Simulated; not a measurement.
# V_P (+2) in a 54-atom cell of BP (F-43m)

Aim: the structure, spin and electronic states of V_P in BP (F-43m) with charge +2. The model is a cell of 54 host atoms with 1 P taken out.

Method: plane-wave PAW DFT, r2SCAN; relaxation and single points of a defect supercell at fixed charge in a uniform background.

## 1. Set-up

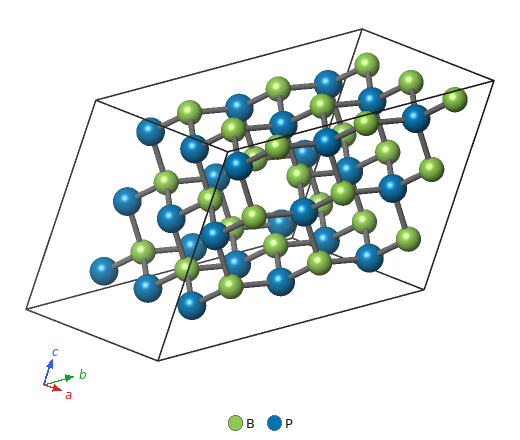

The starting structure, seen slightly off an axis (boron green, phosphorus blue).

The cell holds 53 atoms: 27 B and 26 P. Its edges and angles: a = 9.623 Å, b = 9.623 Å, c = 9.623 Å, α = 60.0°, β = 60.0°, γ = 60.0°. It derives from BP (space group F-43m). Nearest the centre at fractional (0.250, 0.583, 0.583): B34 at 1.96 Å, B28 at 1.96 Å, B16 at 1.96 Å, B32 at 1.96 Å, P21 at 3.21 Å, P15 at 3.21 Å, P13 at 3.21 Å, P11 at 3.21 Å. The cell carries charge +2.

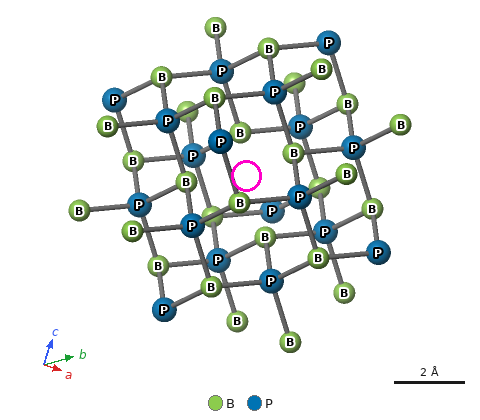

The atoms within 5 Å of the centre. A ring marks the centre wherever it is empty.

Structure file:

```xyz
53
Lattice="0.0000 6.8046 6.8046 6.8046 0.0000 6.8046 6.8046 6.8046 0.0000" Properties=species:S:1:pos:R:3 pbc="T T T"
B     0.0000    0.0000    0.0000
P     3.4023    3.4023    3.4023
B     2.2682    2.2682    0.0000
P     5.6705    5.6705    3.4023
B     4.5364    4.5364    0.0000
P     7.9386    7.9386    3.4023
B     2.2682    0.0000    2.2682
P     5.6705    3.4023    5.6705
B     4.5364    2.2682    2.2682
B     6.8046    4.5364    2.2682
P    10.2068    7.9386    5.6705
B     4.5364    0.0000    4.5364
P     7.9386    3.4023    7.9386
B     6.8046    2.2682    4.5364
P    10.2068    5.6705    7.9386
B     9.0727    4.5364    4.5364
P    12.4750    7.9386    7.9386
B     0.0000    2.2682    2.2682
P     3.4023    5.6705    5.6705
B     2.2682    4.5364    2.2682
P     5.6705    7.9386    5.6705
B     4.5364    6.8046    2.2682
P     7.9386   10.2068    5.6705
B     2.2682    2.2682    4.5364
P     5.6705    5.6705    7.9386
B     4.5364    4.5364    4.5364
P     7.9386    7.9386    7.9386
B     6.8046    6.8046    4.5364
P    10.2068   10.2068    7.9386
B     4.5364    2.2682    6.8046
P     7.9386    5.6705   10.2068
B     6.8046    4.5364    6.8046
P    10.2068    7.9386   10.2068
B     9.0727    6.8046    6.8046
P    12.4750   10.2068   10.2068
B     0.0000    4.5364    4.5364
P     3.4023    7.9386    7.9386
B     2.2682    6.8046    4.5364
P     5.6705   10.2068    7.9386
B     4.5364    9.0727    4.5364
P     7.9386   12.4750    7.9386
B     2.2682    4.5364    6.8046
P     5.6705    7.9386   10.2068
B     4.5364    6.8046    6.8046
P     7.9386   10.2068   10.2068
B     6.8046    9.0727    6.8046
P    10.2068   12.4750   10.2068
B     4.5364    4.5364    9.0727
P     7.9386    7.9386   12.4750
B     6.8046    6.8046    9.0727
P    10.2068   10.2068   12.4750
B     9.0727    9.0727    9.0727
P    12.4750   12.4750   12.4750
```

The host's dielectric constants go in as inputs: 9.31 for the electrons alone, 9.42 with the ions, computed on the host (DFPT, PBEsol, on the r2SCAN cell), and a cell off the functional's own equilibrium shifts the ionic part.

The cell's shortest repeat is 9.6 Å.

Spin is on, and the cell's moment is fixed at 1 μB.

## 2. Geometry, r2SCAN

Random displacements of about 0.05 Å break the site symmetry at the start, so that the relaxation can reach a distorted minimum if there is one. Forces are taken on a 2×2×2 shifted mesh. The cell holds 2 electrons fewer than the neutral one, with a uniform background that keeps it neutral on the whole. The electron count is odd, so at least one spin is unpaired; this run locks the moment at 1 μB.

Input file qp2_M1.relax/input.yaml:

```yaml
crystal:
  lattice:
    - [0.0, 2.26818541, 2.26818541]
    - [2.26818541, 0.0, 2.26818541]
    - [2.26818541, 2.26818541, 0.0]
  atoms:
    - { symbol: B, position: [0.0, 0.0, 0.0] }
    - { symbol: P, position: [0.75, 0.75, 0.75] }
  supercell: [3, 3, 3]
  defects: [{ vacancy: 9 }]
total_charge: 2
basis:
  ecutwfc: 500
  xc_grid: 2
hamiltonian:
  xc: r2scan
  pseudopotentials: { kind: paw, paw: { folder: soft_1 } }
kpoints:
  mp_grid: { grid: [2, 2, 2], shift: [0.5, 0.5, 0.5] }
magnetization:
  spin_polarized: true
  initial_magnetization: 1
  spin_locking: { lock_magnetization: hard }
scf:
  occupations: { method: fixed }
  max_iter: 60
output:
  forces: true
  charged_corrections: { epsilon: 9.31, static_epsilon: 9.42 }
relax:
  f_tol: 0.02
  max_steps: 80
  random_displacement: { amplitude: 0.05, seed: 3616 }
checkpoint:
  write: "../qp2_M1.relax.run"
  compress: false
  write_wavefunctions: true
  write_every: 100000
```

Command:

```console
> dft run input.yaml --threads 4 --pin off --max-ram 7536MiB --backend cpu --events-out ev --progress --plain --runs-dir out
```

Numbers of over 12 decimals in the logs are rounded to 6 here.

What it wrote:

```text
[... repeated set-up lines and file paths are left out, and long positions are rounded to six places ...]
Warning: This run holds its total moment fixed (magnetization.spin_locking.lock_magnetization: hard) and mixes its density by anderson or broyden (scf.mixing.algorithm, typed or taken by auto). [...]
Engine: dft, x86_64-unknown-linux-gnu
Pseudopotentials: kind: paw
Pseudopotential: B, paw, valence charge 3, recommended cutoff 500 eV (meta_gga), soft_1/B.paw
Pseudopotential: P, paw, valence charge 5, recommended cutoff 500 eV (meta_gga), soft_1/P.paw
Functional definition: r2SCAN
  parameter k0 = 0.174
  parameter k1 = 0.065
  parameter a1 = 4.9479
  exchange = r2scan_x(k0 = k0, k1 = k1, a1 = a1)
  correlation = r2scan_c
Crystal: 53 atoms, lattice volume = 630.129 Å³
Basis set: ecut = 500 eV, 16049 PW (Γ), exchange–correlation on 144×144×144 points (8 copies of the dense FFT grid, shifted against one another)
Bands: 158, of which v1, the nominal top of the filled ones, is band 105 counted from 1 (104 counted from 0)
Symmetry: 1 space group operations
k-points: 4 of 8 (time reversal used)
Non-local potential: B, projectors of the file, l = 0: 2, l = 1: 2, l = 2: 1
Non-local potential: P, projectors of the file, l = 0: 2, l = 1: 2, l = 2: 1
PAW form: soft (Blöchl's): semilocal exchange-correlation on the pseudo side does not see the compensation charge
PAW frozen core: B, regenerated for the run's functional (the file was generated under x = pbe(κ = 0.804, μ = 0.219515), c = pbe(β = 0.066725))
PAW frozen core: P, regenerated for the run's functional (the file was generated under x = pbe(κ = 0.804, μ = 0.219515), c = pbe(β = 0.066725))
PAW one-centre angular grid: B, 302 points (default); XC on 223 of its mesh's 2233 points in the sphere
PAW one-centre angular grid: P, 302 points (default); XC on 160 Gauss nodes
Initial density: superposition of atomic densities (chi_scale 0.1, normalization cell)
Starting moments: Σ|m| = 1 μB on 53 of 53 sites
Initial wavefunctions: pseudopotential atomic-orbital guess
Functional: x = r2scan, c = r2scan; τ floored in thin density (d = 2e-4 eV/Å³)
SCF iter   1: F=—  HF=-24011.268007 eV  |F-HF|=—  |Δ(HF+E_count)|=         —  Δρ=4.24e-2 (↑4.22e-2 ↓4.24e-2)  dr2=5.05e1  dr2_τ=1.29e0  dr2_m=1.61e-2  M=1.000 μB ∫|m|=1.001 μB  β_m=1.20  ethr=3.10e-3  ⟨swp⟩=5.9  Hψ=4957  notcnv=0  defer=395
preconditioner: auto → Resta (q_TF=auto, 2.270 Å⁻¹)  ε∞=4.5  [insulator: Δε(μ)=0.097 eV  Ē_g=11.492 eV  n_scr=136 (ndim 8)  ℏωp=21.4 eV  f_vac=0.000  ε∞_Penn≈4.5]
spin=Collinear: Resta preconditioning applied to the charge; magnetization (m = ρ↑ − ρ↓) channel mixes plain (no charge-response kernel on spin).
SCF iter   2: F=—  HF=-24004.525979 eV  |F-HF|=—  |Δ(HF+E_count)|=    6.74e0  Δρ=2.94e-2 (↑2.94e-2 ↓2.91e-2)  dr2=2.24e1  dr2_τ=4.72e-2  dr2_m=6.42e-4  M=1.000 μB ∫|m|=1.049 μB  β_m=1.20  ethr=3.10e-3  ⟨swp⟩=2.5  Hψ=2060  notcnv=0  defer=409  κ⁻¹=1.0e0(r=1)
SCF iter   3: F=—  HF=-24001.502580 eV  |F-HF|=—  |Δ(HF+E_count)|=    3.02e0  Δρ=1.02e-2 (↑1.02e-2 ↓1.01e-2)  dr2=2.68e0  dr2_τ=9.02e-3  dr2_m=8.34e-3  M=1.000 μB ∫|m|=1.084 μB  β_m=1.20  ethr=3.10e-3  ⟨swp⟩=3.0  Hψ=1922  notcnv=0  defer=409  κ⁻¹=5.5e-2(r=2)
SCF iter   4: F=—  HF=-24001.412678 eV  |F-HF|=—  |Δ(HF+E_count)|=   8.99e-2  Δρ=5.71e-3 (↑5.71e-3 ↓5.70e-3)  dr2=9.31e-1  dr2_τ=3.08e-3  dr2_m=4.69e-4  M=1.000 μB ∫|m|=1.069 μB  β_m=1.20  ethr=1.28e-3  ⟨swp⟩=2.0  Hψ=1316  notcnv=0  defer=408  κ⁻¹=1.6e-2(r=3)
SCF iter   5: F=—  HF=-24001.384992 eV  |F-HF|=—  |Δ(HF+E_count)|=   2.77e-2  Δρ=1.69e-3 (↑1.66e-3 ↓1.69e-3)  dr2=7.60e-2  dr2_τ=3.00e-4  dr2_m=4.08e-4  M=1.000 μB ∫|m|=1.091 μB  β_m=1.20  ethr=4.46e-4  ⟨swp⟩=3.5  Hψ=1697  notcnv=0  defer=412  κ⁻¹=1.2e-3(r=4)
SCF iter   6: F=—  HF=-24001.394047 eV  |F-HF|=—  |Δ(HF+E_count)|=   9.05e-3  Δρ=9.11e-4 (↑8.99e-4 ↓9.11e-4)  dr2=1.99e-2  dr2_τ=9.43e-5  dr2_m=1.17e-4  M=1.000 μB ∫|m|=1.071 μB  β_m=1.20  ethr=3.63e-5  ⟨swp⟩=3.4  Hψ=1446  notcnv=0  defer=412  κ⁻¹=4.8e-4(r=5)
SCF iter   7: F=—  HF=-24001.398727 eV  |F-HF|=—  |Δ(HF+E_count)|=   4.68e-3  Δρ=4.02e-4 (↑3.94e-4 ↓4.02e-4)  dr2=2.26e-3  dr2_τ=5.14e-5  dr2_m=2.48e-5  M=1.000 μB ∫|m|=1.067 μB  β_m=1.20  ethr=9.53e-6  ⟨swp⟩=3.0  Hψ=1728  notcnv=0  defer=412  κ⁻¹=4.5e-5(r=6)
SCF iter   8: F=—  HF=-24001.399508 eV  |F-HF|=—  |Δ(HF+E_count)|=   7.81e-4  Δρ=1.97e-4 (↑1.97e-4 ↓1.92e-4)  dr2=6.51e-4  dr2_τ=1.17e-5  dr2_m=2.80e-6  M=1.000 μB ∫|m|=1.070 μB  β_m=1.20  ethr=1.08e-6  ⟨swp⟩=2.0  Hψ=1820  notcnv=0  defer=412  κ⁻¹=1.1e-5(r=7)
SCF iter   9: F=—  HF=-24001.399766 eV  |F-HF|=—  |Δ(HF+E_count)|=   2.58e-4  Δρ=4.78e-5 (↑4.78e-5 ↓3.64e-5)  dr2=3.55e-5  dr2_τ=3.02e-7  dr2_m=2.20e-6  M=1.000 μB ∫|m|=1.071 μB  β_m=1.20  ethr=3.12e-7  ⟨swp⟩=2.1  Hψ=1530  notcnv=0  defer=412  κ⁻¹=1.5e-6(r=8)
SCF iter  10: F=—  HF=-24001.399792 eV  |F-HF|=—  |Δ(HF+E_count)|=   2.60e-5  Δρ=2.11e-5 (↑2.11e-5 ↓1.94e-5)  dr2=9.93e-6  dr2_τ=1.33e-7  dr2_m=8.76e-8  M=1.000 μB ∫|m|=1.069 μB  β_m=1.20  ethr=4.78e-9  ⟨swp⟩=5.0  Hψ=3953  notcnv=0  κ⁻¹=3.0e-7(r=8)
SCF iter  11: F=—  HF=-24001.399791 eV  |F-HF|=—  |Δ(HF+E_count)|=   7.86e-7  Δρ=1.08e-5 (↑1.01e-5 ↓1.08e-5)  dr2=2.25e-6  dr2_τ=4.01e-8  dr2_m=6.33e-8  M=1.000 μB ∫|m|=1.069 μB  β_m=1.20  ethr=4.75e-9  ⟨swp⟩=4.0  Hψ=3277  notcnv=0  κ⁻¹=1.0e-6(r=8)
SCF iter  12: F=-24001.399792 eV  HF=-24001.399792 eV  |F-HF|=1.24e-7  |Δ(HF+E_count)|=   2.89e-7  Δρ=4.91e-6 (↑4.34e-6 ↓4.91e-6)  dr2=5.08e-7  dr2_τ=5.96e-9  dr2_m=1.15e-8  M=1.000 μB ∫|m|=1.069 μB  ethr=1.08e-9  ⟨swp⟩=3.9  Hψ=2735  notcnv=0
SCF 1 converged in 12 iterations: F = -24001.399792 eV  dr2 = 5.08e-7
  greatest PAW one-centre occupation: 0.765 electrons in one spin orbital (limit 2), on the P atom at site 34 (counted from 0), in its partial waves of l = 0
relax step   1: F+E_penalty+E_count = -24001.39979180 eV  Δ(F+E_penalty+E_count) = +0.000e0 eV  max|allowed force component| = 1.945e0 eV/Å  Δτ_max = 0.0000 Å  (12 SCF iters, dr2 threshold 1.00e-5 eV, accepted)
[... the SCF cycles and remarks between the steps are left out from here to the last step ...]
relax step   2: F+E_penalty+E_count = -24003.11354298 eV  Δ(F+E_penalty+E_count) = -1.714e0 eV  max|allowed force component| = 1.047e0 eV/Å  Δτ_max = 0.1433 Å  (8 SCF iters, dr2 threshold 1.00e-4 eV, accepted)
relax step   3: F+E_penalty+E_count = -24003.75873619 eV  Δ(F+E_penalty+E_count) = -6.452e-1 eV  max|allowed force component| = 6.241e-1 eV/Å  Δτ_max = 0.1944 Å  (9 SCF iters, dr2 threshold 6.85e-5 eV, accepted)
relax step   4: F+E_penalty+E_count = -24003.83230692 eV  Δ(F+E_penalty+E_count) = -7.357e-2 eV  max|allowed force component| = 1.237e-1 eV/Å  Δτ_max = 0.0368 Å  (6 SCF iters, dr2 threshold 1.00e-4 eV, accepted)
relax step   5: F+E_penalty+E_count = -24003.83767327 eV  Δ(F+E_penalty+E_count) = -5.366e-3 eV  max|allowed force component| = 1.793e-2 eV/Å  Δτ_max = 0.0214 Å  (8 SCF iters, dr2 threshold 9.56e-7 eV, accepted)
iter 1 solved again at ethr=2.22e-11 eV; its pass at ethr=3.10e-3 eV (dr2=4.63e-8 eV) is discarded
SCF iter   1: F=—  HF=-24003.837673 eV  |F-HF|=—  |Δ(HF+E_count)|=         —  Δρ=1.23e-6 (↑1.23e-6 ↓1.18e-6)  dr2=4.63e-8  dr2_τ=2.04e-10  dr2_m=3.84e-10  M=1.000 μB ∫|m|=1.136 μB  β_m=1.20  ethr=2.22e-11  ⟨swp⟩=1.0  Hψ=2984  notcnv=0  defer=411
SCF iter   2: F=-24003.837673 eV  HF=-24003.837673 eV  |F-HF|=7.17e-9  |Δ(HF+E_count)|=   7.45e-9  Δρ=9.05e-7 (↑9.05e-7 ↓8.83e-7)  dr2=2.56e-8  dr2_τ=7.67e-11  dr2_m=3.24e-11  M=1.000 μB ∫|m|=1.136 μB  ethr=2.22e-11  ⟨swp⟩=2.0  Hψ=2729  notcnv=0
SCF 6 converged in 2 iterations: F = -24003.837673 eV  dr2 = 2.56e-8
relax step   6: F+E_penalty+E_count = -24003.83767328 eV  Δ(F+E_penalty+E_count) = -7.702e-9 eV  max|allowed force component| = 1.793e-2 eV/Å  Δτ_max = 0.0000 Å  (2 SCF iters, accepted)
NSCF: frozen V_eff on 4 k-points
the band table was solved once a step of the walk had ended and its energy, with any forces and stress, was formed, with the checks that follow a solve (8100 applications of the Hamiltonian). They found nothing against the state; [...]
iter 1 solved again at ethr=1.22e-11 eV; its pass at ethr=3.10e-3 eV (dr2=2.56e-8 eV) is discarded
SCF iter   1: F=—  HF=-24003.837673 eV  |F-HF|=—  |Δ(HF+E_count)|=         —  Δρ=9.04e-7 (↑9.04e-7 ↓8.82e-7)  dr2=2.55e-8  dr2_τ=7.66e-11  dr2_m=3.28e-11  M=1.000 μB ∫|m|=1.136 μB  β_m=1.20  ethr=1.22e-11  ⟨swp⟩=1.0  Hψ=3520  notcnv=0
SCF iter   2: F=-24003.837673 eV  HF=-24003.837673 eV  |F-HF|=5.53e-9  |Δ(HF+E_count)|=   4.47e-9  Δρ=6.92e-7 (↑6.92e-7 ↓6.85e-7)  dr2=1.53e-8  dr2_τ=4.36e-11  dr2_m=5.78e-12  M=1.000 μB ∫|m|=1.136 μB  ethr=1.22e-11  ⟨swp⟩=2.5  Hψ=2136  notcnv=0
SCF 7 converged in 2 iterations: F = -24003.837673 eV  dr2 = 1.53e-8
NSCF: frozen V_eff on 4 k-points
the band table was solved once a step of the walk had ended and its energy, with any forces and stress, was formed, with the checks that follow a solve (4877 applications of the Hamiltonian). They found nothing against the state; [...]
SCF converged after 2 iterations
Stability not checked: this state was not tested for a lower state beside it, because the mixer in use, unlike msr1, does not test its closes by its own steps (another_mixer; see scf.mixing.algorithm and scf.lower_state_search)
Magnetization: 1.0000 μB (105.0000 up, 104.0000 down)
Absolute magnetization: 1.1385 μB (∫|ρ↑−ρ↓|, with the PAW one-centre terms)
Spin contamination: 0.0134 ħ² per cell (⟨S²⟩ above its minimum at these occupations)
Per-site moments (μB) at R_I (Å): [(0.00408804, 0.807648), (0.00196389, 0.809397), (0.00282879, 0.806124), [... 50 left out ...]
Free energy (F): -24003.837673 eV
Harris-Foulkes:  -24003.837673 eV  (|F-HF|=5.53e-9)
Internal energy: -24003.837673 eV  (E = F + TS)
E sigma→0 (E₀):  -24003.837673 eV
Fermi energy:    8.380517 (↑ 8.369424, ↓ 8.380517) eV
--- Per-component energies (eV) ---
  E_band       = 416.938915
  E_kinetic    = 3142.887280
  E_local      = -1917.996985  (includes V_loc(G=0)·N_el)
  E_nonlocal   = 1017.599751
  E_hartree    = 576.120403
  E_xc         = -2645.710677
  E_vxc        = -2839.646128  (∫ρ·V_xc dr)
  E_paw        = -16864.465177  (= ΣΔE_a)
  E_vpaw       = -267.067169  (= ΣTr[D̂ρ^β])
  E_aug_tail   = 0.000007  (compensation charges beyond the density's cutoff)
  E_vtau       = 128.922126  (kinetic-family band-sum trace: ∫τ·v_τ [+ j·A + Jᵃ·Aᵃ] dr)
  E_ewald      = -7309.412437
  E_core_change = -2.859838  (= ΣΔE_core)
  E_smearing   = -0.000000  (= −TS)
  E_closure    = 0.000000  (closes the sum)
  E_deformation_potential = 31.720848  (in the stress; not in F)
  Σ components = -24003.837673   (vs F -24003.837673, Δ=0.00e0)
--- Forces (eV/Å), atoms counted from 1 ---
  atom   1  B     -0.01217599     0.00577727    -0.00145466
  atom   2  P     -0.00279633     0.00249348    -0.00109631
  [... 5 atoms left out ...]
  atom   8  P      0.00300383    -0.00127085    -0.00177842
  [... 2 atoms left out ...]
  atom  11  P      0.00164599    -0.00496883     0.00129157
  [... 1 atom left out ...]
  atom  13  P      0.00087792    -0.00129790     0.00097051
  [... 1 atom left out ...]
  atom  15  P     -0.00282568    -0.00295819    -0.00340733
  atom  16  B      0.00723212    -0.00541876    -0.01053127
  [... 4 atoms left out ...]
  atom  21  P      0.00601641     0.00089922    -0.00874086
  [... 3 atoms left out ...]
  atom  25  P      0.00273104    -0.00495818    -0.00358154
  [... 2 atoms left out ...]
  atom  28  B      0.00310859    -0.00266870     0.01187422
  [... 3 atoms left out ...]
  atom  32  B      0.00727774    -0.00053792    -0.00331257
  [... 1 atom left out ...]
  atom  34  B      0.00334720    -0.00301026    -0.00287621
  [... 19 atoms left out ...]
  max |Σ_I F_I| component: 4.07e-3 eV/Å
--- Charged-cell corrections in eV (Makov–Payne, q = +2.000 e, ε = 9.420) ---
  F (periodic)     = -24003.837673  (uncorrected; the corrections below are reported, never added to it)
  E_corr1          = +1.029977  (monopole, q²α_M/2εL)
  F Makov-Payne    = -24002.807697  (F + E_corr1; no measured alignment; for a localised charge, not one spread in a band: unchecked)
  no potential alignment in this run, which stands beside a crystal: run the host's input off dft write-host-input, and read the two finished runs by dft place-levels (neither reads a slab, a wire or a sheet, whose cell leaves a vacuum)
--- Band table (eV; the first three rows and the last of 8) ---
  k-point 0 ↑: bands = ["-7.2139", "-6.2096", "-5.6085", "-5.6081", [... 150 left out ...] "15.0290", "15.1484", "15.5288", "15.5331"]
  k-point 1 ↑: bands = ["-6.8788", "-6.5374", "-6.1845", "-5.9203", [... 150 left out ...] "15.1855", "15.2471", "15.3668", "15.3707"]
  [... further k-points left out ...]
--- Relaxed structure (6 steps of the walk, 6 accepted, 0 SCFs on fresh bases) ---
  F+E_penalty+E_count = -24003.83767328 eV   max|allowed force component| = 1.793e-2 eV/Å
  atoms:
    - { symbol: B, position: [-0.000670, 0.000157, 0.001114] }
    - { symbol: P, position: [0.250482, 0.249659, 0.250848] }
    [... 5 atoms left out ...]
    - { symbol: P, position: [0.248535, 0.581188, 0.252704] }
    [... 2 atoms left out ...]
    - { symbol: P, position: [0.248729, 0.581301, 0.918873] }
    [... 1 atom left out ...]
    - { symbol: P, position: [0.248407, 0.918226, 0.252856] }
    [... 1 atom left out ...]
    - { symbol: P, position: [0.248741, 0.917724, 0.582499] }
    - { symbol: B, position: [-0.035588, 0.678419, 0.679465] }
    [... 4 atoms left out ...]
    - { symbol: P, position: [0.585642, 0.251544, 0.582254] }
    [... 3 atoms left out ...]
    - { symbol: P, position: [0.585701, 0.581150, 0.252610] }
    [... 2 atoms left out ...]
    - { symbol: B, position: [0.345798, 0.296764, 0.679640] }
    [... 3 atoms left out ...]
    - { symbol: B, position: [0.345879, 0.678412, 0.297953] }
    [... 1 atom left out ...]
    - { symbol: B, position: [0.344826, 0.677497, 0.678599] }
    [... 19 atoms left out ...]
```

Elapsed: 6.2 min, on 4 threads of Intel Xeon Platinum 8259CL at 2.50GHz (Skylake/Cascade Lake), shared host; peak memory 3.5 GiB.

(Part 1 of 2 ends here.)

[Logs are printed without paths, hosts, clocks, repeated set-up lines and the standing remarks that a program may print on its own settings, such as how far it seeks lower states.]

[Hosts, paths, dates, database ids (printed as entryN), source tags and the programs' standing remarks are cut or masked in the printed files.]

[A defect's name tells the site on which it was built; relaxed atoms can leave that site.]

[For some hosts the program warned that the k-mesh of the response run may be too coarse for force constants and the static dielectric constant; such warnings are not shown here.]
